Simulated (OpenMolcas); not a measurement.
# SiH3F (SMILES F[SiH3]): a chain of runs, part 3 of 3

OpenMolcas 26.06.

## Step 6: The energy along one coordinate at MC-PDFT[tPBE](2,2)/ANO-RCC-VDZP (DKH2) (run 5)

The input, step5.input:

```
>>> EXPORT MOLCAS_PRINT=2
>>> COPY $CurrDir/step2.RasOrb $Project.RasOrb
>>> ForEach K in (1, 2, 3, 4, 5, 6, 7, 8, 9)

&GATEWAY
  COORD
  $CurrDir/point$K.xyz
  BASIS
  ANO-RCC-VDZP
  GROUP
  NoSym

&SEWARD

&RASSCF
  FILEORB
  $Project.RasOrb
  SPIN
  1
  NACTEL
  2 0 0
  INACTIVE
  12
  RAS2
  2
  ORBLISTING
  Nothing
  ORBAPPEAR
  Compact

&MCPDFT
  KSDFT
  T:PBE
>>> EndDo
```

Started as:

```sh
$ export MOLCAS_MEM=1860
$ pymolcas step5.input > step5.log
```

Standard output:

```text
--- Start Module: gateway ---

                                              &GATEWAY

                       available to each process: 1.9 GB of memory, 1 thread

++    Symmetry information:
      ---------------------

                    Character Table for C1

                             E
                    a        1  x, y, xy, Rz, z, xz, Ry, yz, Rx, I
--

++    Basis set information:
      ----------------------

      Basis set label: F.ANO-RCC...3S2P1D.

      Electronic valence basis set:
      ------------------
      Associated Effective Charge   9.000000 au
      Associated Actual Charge      9.000000 au
      Nuclear Model: Point charge

      Shell  nPrim  nBasis  Cartesian Spherical Contaminant
         s      14       3        X
         p       9       2        X
         d       4       1                 X

      Basis set label: SI.ANO-RCC...4S3P1D.

      Electronic valence basis set:
      ------------------
      Associated Effective Charge  14.000000 au
      Associated Actual Charge     14.000000 au
      Nuclear Model: Point charge

      Shell  nPrim  nBasis  Cartesian Spherical Contaminant
         s      17       4        X
         p      12       3        X
         d       5       1                 X

      Basis set label: H.ANO-RCC...2S1P.

      Electronic valence basis set:
      ------------------
      Associated Effective Charge   1.000000 au
      Associated Actual Charge      1.000000 au
      Nuclear Model: Point charge

      Shell  nPrim  nBasis  Cartesian Spherical Contaminant
         s       8       2        X
         p       4       1        X
--

++    Molecular structure info:
      -------------------------

                    ************************************************
                    **** Cartesian Coordinates / bohr, angstrom ****
                    ************************************************

     Center  Label                x              y              z                     x              y              z
        1      F1              -2.159681       0.273247       1.453502             -1.142854       0.144596       0.769160
        2      SI2              0.081825      -0.036472      -0.058015              0.043300      -0.019300      -0.030700
        3      H3              -0.695041      -0.363961      -2.728198             -0.367800      -0.192600      -1.443700
        4      H4               1.452444      -2.301497       0.853400              0.768600      -1.217900       0.451600
        5      H5               1.663904       2.255199       0.233192              0.880500       1.193400       0.123400

                    ***************************************
                    *    InterNuclear Distances / bohr    *
                    ***************************************

               1 F1            2 SI2           3 H3            4 H4            5 H5
    1 F1       0.000000
    2 SI2      2.721205        0.000000
    3 H3       4.476362        2.800116        0.000000
    4 H4       4.476257        2.799931        4.603649        0.000000
    5 H5       4.476281        2.799916        4.603743        4.603570        0.000000

                    *******************************************
                    *    InterNuclear Distances / angstrom    *
                    *******************************************

               1 F1            2 SI2           3 H3            4 H4            5 H5
    1 F1       0.000000
    2 SI2      1.440000        0.000000
    3 H3       2.368789        1.481757        0.000000
    4 H4       2.368733        1.481660        2.436146        0.000000
    5 H5       2.368746        1.481652        2.436196        2.436104        0.000000

                    **************************************
                    *    Valence Bond Angles / degree    *
                    **************************************
                          Atom centers                 Phi
                      1 F1       2 SI2      3 H3       108.33
                      1 F1       2 SI2      4 H4       108.33
                      1 F1       2 SI2      5 H5       108.33
                      3 H3       2 SI2      4 H4       110.59
                      3 H3       2 SI2      5 H5       110.59
                      4 H4       2 SI2      5 H5       110.59
--

            Nuclear Potential Energy             67.98650494 au

--- Stop Module: gateway /rc=_RC_ALL_IS_WELL_ ---

--- Start Module: seward ---

                                              &SEWARD

                       available to each process: 1.9 GB of memory, 1 thread

               SEWARD will generate:
                  Multipole Moment integrals up to order  2
                  Kinetic Energy integrals
                  Nuclear Attraction integrals (point charge)
                  One-Electron Hamiltonian integrals
                  Velocity integrals
                  Relativistic Douglas-Kroll-Hess integrals:
                    - Parametrization         : EXP
                    - DKH order of Hamiltonian: 2
                    - DKH order of Properties : 0
                         - multipole moment operators
                         - electric potential operators
                         - contact operators
                  Orbital angular momentum around ( -0.7260   0.0752   0.4867 )
                  Velocity quadrupole around ( -0.7260   0.0752   0.4867 )
                  Atomic mean-field integrals
                  Two-Electron Repulsion integrals

                   Integrals are discarded if absolute value <: 1.00E-14
                   Integral cutoff threshold is set to       <: 1.00E-16

[... 109 lines left out ...]
      Convergence after 11 iterations
[... 12 lines left out ...]
      conf/sym  11     Coeff  Weight
[... 14 lines left out ...]
      RASSCF energy for state  1                   -390.89235038
[... 42 lines left out ...]
      Dipole Moment (debye):
[... 109 lines left out ...]
      Wave function energy weight                0.00
[... 235 lines left out ...]
      Nuclear repulsion energy =   63.04114525
[... 89 lines left out ...]
      printout of CI-coefficients larger than  0.05 for root  1
[... 9 lines left out ...]
      *                                                    Final results                                                     *
[... 19 lines left out ...]
::    RASSCF root number  1 Total energy:   -390.92271231
[... 83 lines left out ...]
      Spin density orbitals for root   1 are written to the SPDORB.1 file
[... 117 lines left out ...]
      Total MCPDFT energy for state   1                                  -391.65438025
[... 252 lines left out ...]
      Convergence after 12 iterations
[... 12 lines left out ...]
      conf/sym  11     Coeff  Weight
[... 14 lines left out ...]
      RASSCF energy for state  1                   -390.91616238
[... 42 lines left out ...]
      Dipole Moment (debye):
[... 109 lines left out ...]
      Wave function energy weight                0.00
[... 235 lines left out ...]
      Nuclear repulsion energy =   54.02275352
[... 89 lines left out ...]
      printout of CI-coefficients larger than  0.05 for root  1
[... 9 lines left out ...]
      *                                                    Final results                                                     *
[... 19 lines left out ...]
::    RASSCF root number  1 Total energy:   -390.88201547
[... 83 lines left out ...]
      Spin density orbitals for root   1 are written to the SPDORB.1 file
[... 117 lines left out ...]
      Total MCPDFT energy for state   1                                  -391.61648062
[... 253 lines left out ...]
      Convergence after 23 iterations
[... 12 lines left out ...]
      conf/sym  11     Coeff  Weight
[... 14 lines left out ...]
      RASSCF energy for state  1                   -390.83026338
[... 42 lines left out ...]
      Dipole Moment (debye):
[... 108 lines left out ...]
      Wave function energy weight                0.00
[... 236 lines left out ...]
      Nuclear repulsion energy =   44.26766152
[... 89 lines left out ...]
      printout of CI-coefficients larger than  0.05 for root  1
[... 9 lines left out ...]
      *                                                    Final results                                                     *
[... 19 lines left out ...]
::    RASSCF root number  1 Total energy:   -390.77984504
[... 82 lines left out ...]
      Spin density orbitals for root   1 are written to the SPDORB.1 file
[... 117 lines left out ...]
      Total MCPDFT energy for state   1                                  -391.50970198
[... 252 lines left out ...]
      Convergence after 17 iterations
[... 12 lines left out ...]
      conf/sym  11     Coeff  Weight
[... 14 lines left out ...]
      RASSCF energy for state  1                   -390.74859354
[... 42 lines left out ...]
      Dipole Moment (debye):
[... 108 lines left out ...]
      Wave function energy weight                0.00
[... 235 lines left out ...]
      Nuclear repulsion energy =   36.16948148
[... 89 lines left out ...]
      printout of CI-coefficients larger than  0.05 for root  1
[... 9 lines left out ...]
      *                                                    Final results                                                     *
[... 19 lines left out ...]
::    RASSCF root number  1 Total energy:   -390.73711914
[... 82 lines left out ...]
      Spin density orbitals for root   1 are written to the SPDORB.1 file
[... 117 lines left out ...]
      Total MCPDFT energy for state   1                                  -391.42797576
[... 252 lines left out ...]
      Convergence after  9 iterations
[... 12 lines left out ...]
      conf/sym  11     Coeff  Weight
[... 14 lines left out ...]
      RASSCF energy for state  1                   -390.73486403
[... 42 lines left out ...]
      Dipole Moment (debye):
[... 11 lines left out ...]
      LoProp population analysis for root number:  1
      -----------------------------------------------

++    LoProp analysis:
      ----------------

++    Static properties:
      ------------------

      LoProp Charges per center

                   F1       SI2      H3       H4       H5
      Nuclear      9.0000  14.0000   1.0000   1.0000   1.0000
      Electronic  -9.0013 -13.6715  -1.1091  -1.1091  -1.1091

      Total       -0.0013   0.3285  -0.1091  -0.1091  -0.1091
--

      Natural Bond Order analysis for root number:  1

++    Natural Bond Order analysis
      ---------------------------
      Based on LoProp computed density
      -------------------------------------------------------------------------------------
      Atom A       Atom B       Bond Order
      -------------------------------------------------------------------------------------
      NBO located      1.000 non-bonded electrons on atom F1
      NBO located      1.000 non-bonded electrons on atom F1
      NBO located      1.011 non-bonded electrons on atom F1
      NBO located      1.003 non-bonded electrons on atom SI2
      NBO located      0.999 non-bonded electrons on atom SI2
      NBO located      1.000 non-bonded electrons on atom SI2
      NBO located      1.000 non-bonded electrons on atom SI2
      NBO located      1.000 non-bonded electrons on atom SI2
      The remaining    6.197 electrons are to be considered as diffuse
--

--

      Average orbitals are written to the RASORB file
      Natural orbitals for root   1 are written to the RASORB.1 file
      Spin density orbitals for root   1 are written to the SPDORB.1 file

--- Stop Module: rasscf /rc=_RC_ALL_IS_WELL_ ---
--- Module rasscf spent 1 second ---

--- Start Module: mcpdft ---

                                              &MCPDFT

                       available to each process: 1.9 GB of memory, 1 thread

 ###############################################################################
 ###    WARNING: Deprecation warning: KSDF should be replaced                ###
 ###    with FUNC keyword                                                    ###
 ###############################################################################

++    Wave function specifications:
      -----------------------------

      Number of closed shell electrons          24
      Number of electrons in active shells       2
      Max number of holes in RAS1 space          0
      Max nr of electrons in RAS3 space          0
      Number of inactive orbitals               12
      Number of active orbitals                  2
      Number of secondary orbitals              33
      Spin quantum number                      0.0
      State symmetry                             1
      Number of CSFs                             3
      Number of RASSCF root(s) available         1
--

++    Orbital specifications:
      -----------------------

      Symmetry species                           1
                                                 a
      Frozen orbitals                            0
      Inactive orbitals                         12
      Active orbitals                            2
      RAS1 orbitals                              0
      RAS2 orbitals                              2
      RAS3 orbitals                              0
      Secondary orbitals                        33
      Deleted orbitals                           0
      Number of basis functions                 47
--

++    MCPDFT specifications:
      ----------------------

      Cholesky decomposition                     Off
      Type of calculation                        MC-PDFT
      On-Top Functional                          T:PBE
      Exchange scaling factor                    1.00
      Correlation scaling factor                 1.00
      Wave function energy weight                0.00
--

      Numerical integration parameters
      --------------------------------
      Radial quadrature type:                         MHL
      Size of radial grid:                            75
      Lebedev angular grid:                           29
      Angular grid pruned with the crowding factor:  3.00E+00
                                 and fading factor:  6.00E+00
      Screening threshold for integral computation:   1.00E-11
      Radial quadrature accuracy:                     1.00E-25
      Maximum batch size:                             128
      AO values are stored on disk

++    DFT functional specifications:
      ------------------------------
      Using Libxc version: 6.2.2
      Please cite the following reference:
      S. Lehtola, C. Steigemann, M. J.T. Oliveira, and M. A.L. Marques.,  SoftwareX 7, 1–5 (2018) doi:10.1016/j.softx.2017.11.002

      * Perdew, Burke & Ernzerhof
        - J. P. Perdew, K. Burke, and M. Ernzerhof.,  Phys. Rev. Lett. 77, 3865 (1996) doi:10.1103/PhysRevLett.77.3865
        - J. P. Perdew, K. Burke, and M. Ernzerhof.,  Phys. Rev. Lett. 78, 1396 (1997) doi:10.1103/PhysRevLett.78.1396
      * Perdew, Burke & Ernzerhof
        - J. P. Perdew, K. Burke, and M. Ernzerhof.,  Phys. Rev. Lett. 77, 3865 (1996) doi:10.1103/PhysRevLett.77.3865
        - J. P. Perdew, K. Burke, and M. Ernzerhof.,  Phys. Rev. Lett. 78, 1396 (1997) doi:10.1103/PhysRevLett.78.1396
--
   File JOBOLD not found -- use JOBIPH.
      The MO-coefficients are taken from the file:
      JOBIPH
 Reference MC-SCF energies taken from JOBIPH

++    MC-PDFT RESULTS, STATE 0001
      ---------------------------

      MCSCF reference energy                                             -390.73486403

      Integrated total density:                                                 26.000
      Integrated alpha density before functional transformation:                13.000
      Integrated  beta density before functional transformation:                13.000
      Integrated alpha density  after functional transformation:                13.994
      Integrated  beta density  after functional transformation:                12.006
      Integrated alpha tau     before functional transformation:                 0.000
      Integrated  beta tau     before functional transformation:                 0.000
      Integrated alpha tau      after functional transformation:                 0.000
      Integrated  beta tau      after functional transformation:                 0.000
      NOTE:
      Densities after transformation are intermediate quantities
      and should not be interpreted as real spin densities

      Exchange energy scaling factor                                          1.000000
      Correlation energy scaling factor                                       1.000000

      Integrated alpha exchange energy                                      -16.247709
      Integrated beta  exchange energy                                      -15.088698
      Integrated  correlation   energy                                       -0.871547

      Nuclear Repulsion energy                                             32.16396038
      CASSCF contribution energy                                         -359.21451210
      On-top energy                                                       -32.20795474

      Total MCPDFT energy for state   1                                  -391.42246684
--

::    MCPDFT root number  1 Total energy:   -391.42246684

--- Stop Module: mcpdft /rc=_RC_ALL_IS_WELL_ ---

>>> END FOREACH

.##################.
.# Happy landing! #.
.##################.

    Timing: Wall=61.46 User=53.06 System=7.87
```

It took 62 s on 1 thread of Intel Xeon Platinum 8259CL at 2.50GHz (Skylake/Cascade Lake), shared host; peak memory 0.39 GiB.

The scan, from its lowest point:

```tsv
Si2–F1 (Å)	energy (kJ/mol)
1.440	85.3
1.600	0.0
1.760	13.3
2.000	99.5
2.320	233.5
2.720	379.9
3.200	521.8
3.840	594.4
4.800	608.9
```

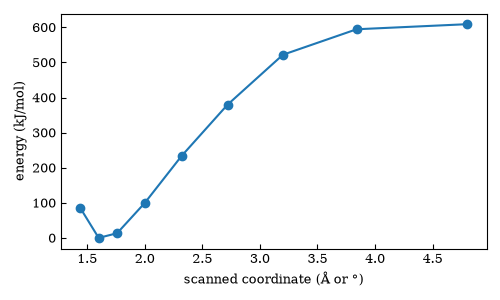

Energy along the scan.

## Step 7: Summary of results

What follows sums up all 3 parts.

```
                                                         quantity          value
                               run 1, HF/ANO-RCC-MB: total energy  -390.70886 Eh
                              run 1, HF/ANO-RCC-MB: dipole moment         1.86 D
                                run 1, HF/ANO-RCC-MB: HOMO energy      -13.92 eV
                                run 1, HF/ANO-RCC-MB: LUMO energy        6.10 eV
                              run 1, HF/ANO-RCC-MB: HOMO–LUMO gap       20.03 eV
                    run 2, CASSCF(2,2)/ANO-RCC-VDZP: total energy  -390.92271 Eh
  run 2, CASSCF(2,2)/ANO-RCC-VDZP: dipole moment (CASSCF density)         1.61 D
       run 3, CASPT2(2,2)/ANO-RCC-VDZP: lowest energy of the scan  -391.20051 Eh
    run 4, SC-NEVPT2(2,2)/ANO-RCC-VDZP: lowest energy of the scan  -391.19993 Eh
run 5, MC-PDFT[tPBE](2,2)/ANO-RCC-VDZP: lowest energy of the scan  -391.65438 Eh
```

Mulliken charges (run 1, HF/ANO-RCC-MB) run from -0.58 on F1 to +0.79 on Si2.
